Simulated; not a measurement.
# Run report: MgO2, single-point calculation

System: MgO2 (C2/m, 3 atoms in the cell).
Method: DFT PBE, scalar-relativistic, plane waves, PAW, no spin polarisation.

The structure was made by swapping elements on the sites of another compound; it need not be a known phase. It belongs to a series of runs on one base structure; here: S replaced by O, lengths x 0.867, a random strain and shift of atoms within the space group. Figures and captions count atoms from 1; the log counts them from 0 in places.

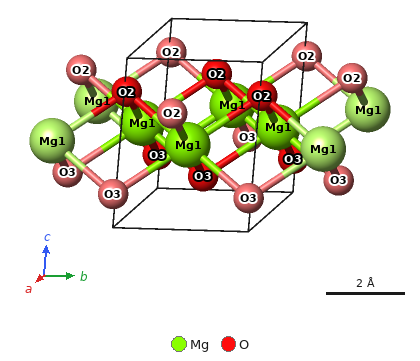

*The structure (ball-and-stick view of the cell 2 times as large as that of the calculation, set on its symmetry axes, seen slightly off an axis; neighbours outside the cell are drawn fainter; atoms are numbered from 1 in the order of the input).*

Results in brief:

| quantity | value |
| --- | --- |
| outcome | converged |
| space group (tolerance 0.01 Å) | C2/m (12) |
| electrons treated | 22 |
| free energy | −3056.9742 eV |
| Fermi energy | 2.462 eV |
| gap on the k-point mesh | 0.13 eV |
| pressure | −22.73 GPa |
| largest force (length of the vector) | 1.151 eV/Å |
| hardware | 1 thread of an x86-64 CPU, shared host |
| wall time | 7.6 s (CPU time 3.4 s; the host was busy) |
| peak memory | 0.32 GiB |

Input:
```yaml
crystal:
  lattice:
    - [3.1495681171, -1.7720096994, 0.0211109867]
    - [3.1495681171, 1.7720096994, 0.0211109867]
    - [-2.0458277218, 0.0, 4.0803050216]
  atoms:
    - { symbol: Mg, position: [0.5, 0.5, 0.5] }
    - { symbol: O, position: [0.9395401304, 0.9395401304, 0.7875638958] }
    - { symbol: O, position: [0.0604598696, 0.0604598696, 0.2124361042] }
basis:
  ecutwfc: 420
kpoints:
  mp_grid: { grid: [6, 6, 4] }
hamiltonian:
  xc: pbe
scf:
  occupations: { method: gaussian, width: 0.1 }
output:
  forces: true
  stress: true
  eigenvalues: true
```

Command:
```bash
dft run input.yaml --threads 1 --pin off --max-ram 1331MiB --backend cpu --events-out ev --progress --plain --runs-dir out
```

Log:
```
Engine: dft, x86_64-unknown-linux-gnu
Pseudopotentials: kind: paw
Pseudopotential: Mg, paw, valence charge 10, recommended cutoff 420 eV (normal), Mg.paw
Pseudopotential: O, paw, valence charge 6, recommended cutoff 420 eV (normal), O.paw
Functional definition: PBE
  parameter kappa = 0.804
  parameter beta = 0.06672455060314922
  exchange = pbe_x(kappa = kappa, mu = beta*pi^2/3)
  correlation = pbe_c(beta = beta)
Crystal: 3 atoms, lattice volume = 45.698 Å³
Basis set: ecut = 420 eV, 899 PW (Γ), exchange–correlation on 50×50×64 points (8 copies of the dense FFT grid, shifted against one another)
Bands: 15, of which v1, the nominal top of the filled ones, is band 11 counted from 1 (10 counted from 0)
Symmetry: 4 space group operations
Space group: C2/m (ITA 12), of the structure as read, at distance tolerance 3.6e-5 Å
k-points: 47 of 144
Non-local potential: Mg, projectors of the file, l = 0: 3, l = 1: 2, l = 2: 1
Non-local potential: O, projectors of the file, l = 0: 2, l = 1: 2, l = 2: 1
PAW form: soft (Blöchl's): semilocal exchange-correlation on the pseudo side does not see the compensation charge
PAW one-centre angular grid: Mg, 110 points (default); XC on 64 Gauss nodes
PAW one-centre angular grid: O, 110 points (default); XC on 64 Gauss nodes
Initial density: superposition of atomic densities (neutral atoms: chi_scale 0, normalization atom), corrected by the library's trained network
Initial wavefunctions: pseudopotential atomic-orbital guess
Functional: x = pbe(κ = 0.804, μ = 0.2195149727645171), c = pbe(β = 0.06672455060314922)
SCF iter   1: F=—  HF=-3056.975056 eV  |F-HF|=—  |Δ(HF+E_count)|=         —  Δρ=4.49e-3  dr2=3.34e-3  ethr=1.77e-3  ⟨swp⟩=5.1  Hψ=3744  notcnv=0
preconditioner: auto → none  [insulator: Δε(μ)=0.161 eV  Ē_g=12.927 eV  σ=0.100 eV  W_gap=0.74  n_scr=14 (ndim 8)  ℏωp=20.6 eV  f_vac=0.108  D(μ)=0.11/eV (n_scr^D=0)  ε∞_Penn≈3.5]
SCF iter   2: F=—  HF=-3056.974097 eV  |F-HF|=—  |Δ(HF+E_count)|=   9.59e-4  Δρ=1.98e-3  dr2=5.85e-4  ethr=1.52e-5  ⟨swp⟩=1.7  Hψ=1180  notcnv=0
SCF iter   3: F=—  HF=-3056.974268 eV  |F-HF|=—  |Δ(HF+E_count)|=   1.71e-4  Δρ=4.55e-4  dr2=7.20e-5  ethr=2.66e-6  ⟨swp⟩=2.0  Hψ=1031  notcnv=0
SCF iter   4: F=—  HF=-3056.974201 eV  |F-HF|=—  |Δ(HF+E_count)|=   6.75e-5  Δρ=9.53e-5  dr2=1.47e-6  ethr=3.27e-7  ⟨swp⟩=2.0  Hψ=939  notcnv=0
SCF iter   5: F=—  HF=-3056.974205 eV  |F-HF|=—  |Δ(HF+E_count)|=   4.63e-6  Δρ=2.45e-5  dr2=2.14e-7  ethr=6.67e-9  ⟨swp⟩=2.0  Hψ=1035  notcnv=0
SCF iter   6: F=-3056.974205 eV  HF=-3056.974205 eV  |F-HF|=2.69e-8  |Δ(HF+E_count)|=   5.63e-8  Δρ=6.71e-6  dr2=9.77e-9  ethr=4.55e-10  ⟨swp⟩=5.0  Hψ=2968  notcnv=0
SCF 1 converged in 6 iterations: F = -3056.974205 eV  dr2 = 9.77e-9
  greatest PAW one-centre occupation: 1.000 electrons in one spin orbital (limit 2), on the Mg atom at site 0 (counted from 0), in its partial waves of l = 0
```

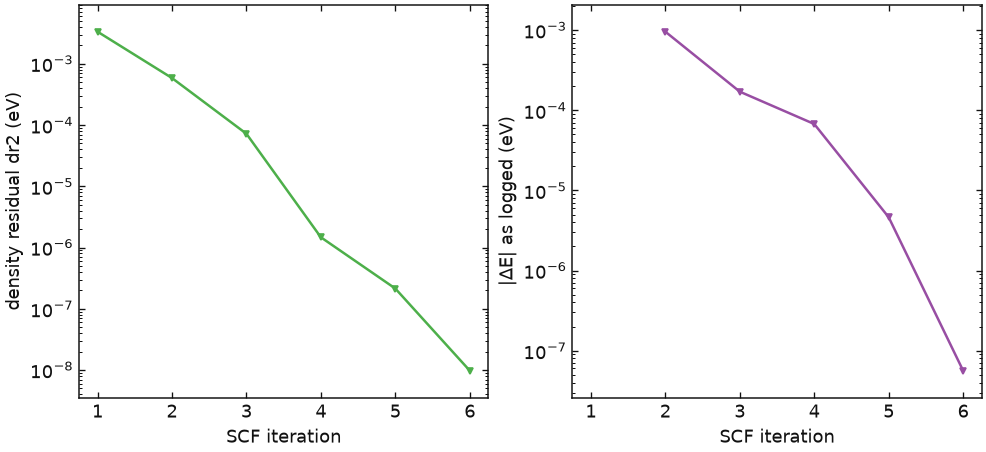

*Convergence of the self-consistent field: density residual dr2 and size of the energy change against the SCF iteration.*

The residual falls at every step.

```
SCF converged after 6 iterations
Free energy (F): -3056.974205 eV
Harris-Foulkes:  -3056.974205 eV  (|F-HF|=2.69e-8)
Internal energy: -3056.973483 eV  (E = F + TS)
E sigma→0 (E₀):  -3056.973844 eV
Entropy (-TS):   -0.000723 eV (-0.241 meV/atom)
Fermi energy:    2.461685 eV
--- Per-component energies (eV) ---
  E_band       = -434.055611
  E_kinetic    = 412.812349
  E_local      = -2410.725142  (includes V_loc(G=0)·N_el)
  E_nonlocal   = 190.855226
  E_hartree    = 846.009810
  E_xc         = -172.812665
  E_vxc        = -220.487021  (∫ρ·V_xc dr)
  E_paw        = -606.946161  (= ΣΔE_a)
  E_vpaw       = -98.535077  (= ΣTr[D̂ρ^β])
  E_aug_tail   = 0.004635  (compensation charges beyond the density's cutoff)
  E_ewald      = -1316.171534
  E_smearing   = -0.000723  (= −TS)
  E_closure    = 0.000000  (closes the sum)
  Σ components = -3056.974205   (vs F -3056.974205, Δ=0.00e0)
--- Forces (eV/Å), atoms counted from 1 ---
  atom   1  Mg     0.00000000    -0.00000000     0.00000000
  atom   2  O     -0.27764452    -0.00000000     1.11657916
  atom   3  O      0.27764452     0.00000000    -1.11657916
  max |Σ_I F_I| component: 2.22e-16 eV/Å
--- Stress (GPa, compression-positive) ---
      -15.999043       0.000000       1.996623
        0.000000     -15.418140       0.000000
        1.996633       0.000000     -36.781908
  P = ⅓ Tr σ = -22.7330 GPa (-227.330 kbar)
--- Band table (eV; the first three rows and the last of 47) ---
  k-point 0: bands = ["-72.3069", "-39.0756", "-39.0512", "-39.0462", "-15.7993", "-12.4130", "-2.8273", "0.4387", "0.5579", "1.9128", "1.9540", "4.9785", "5.6897", "11.6339", "13.5374"]
  k-point 1: bands = ["-72.3069", "-39.0756", "-39.0512", "-39.0463", "-15.6700", "-12.6991", "-2.1538", "0.3377", "0.3656", "2.0832", "2.1690", "3.6002", "6.8332", "9.5908", "14.5148"]
  k-point 2: bands = ["-72.3068", "-39.0756", "-39.0512", "-39.0464", "-15.5185", "-12.9970", "-1.2836", "0.2166", "0.2498", "2.1987", "2.3818", "2.5164", "7.6116", "8.3958", "14.1798"]
  k-point 46: bands = ["-72.3066", "-39.0791", "-39.0525", "-39.0476", "-15.5299", "-12.5530", "-2.0213", "-1.2211", "0.3145", "1.4040", "1.5976", "4.2178", "9.6971", "9.7565", "12.8658"]
```

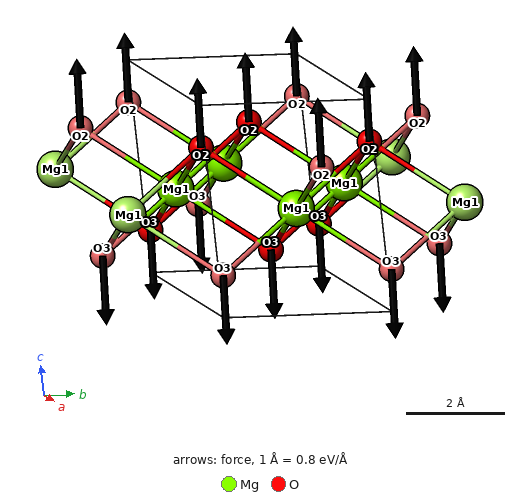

*Forces on the atoms as black arrows (ball-and-stick view of the cell 2 times as large as that of the calculation, set on its symmetry axes, seen slightly off an axis; neighbours outside the cell are drawn fainter; atoms are numbered from 1 in the order of the input).*

The largest act on O2, O3 (1.15 eV/Å). The geometry is not a stationary point of this energy.

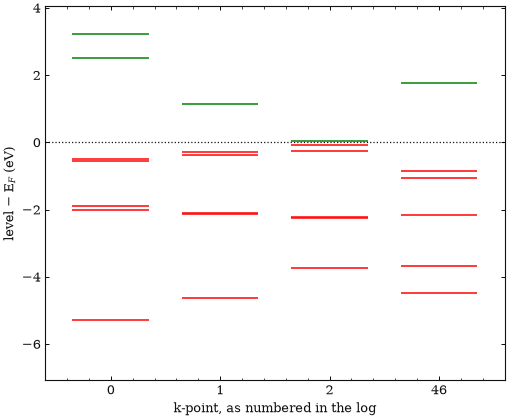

*Kohn–Sham levels near the Fermi level (dotted) at the few k-points that the log prints; levels within 0.02 eV of each other stand side by side.*

Among these points the highest filled and lowest empty levels are 0.13 eV apart, which is the gap on the mesh.
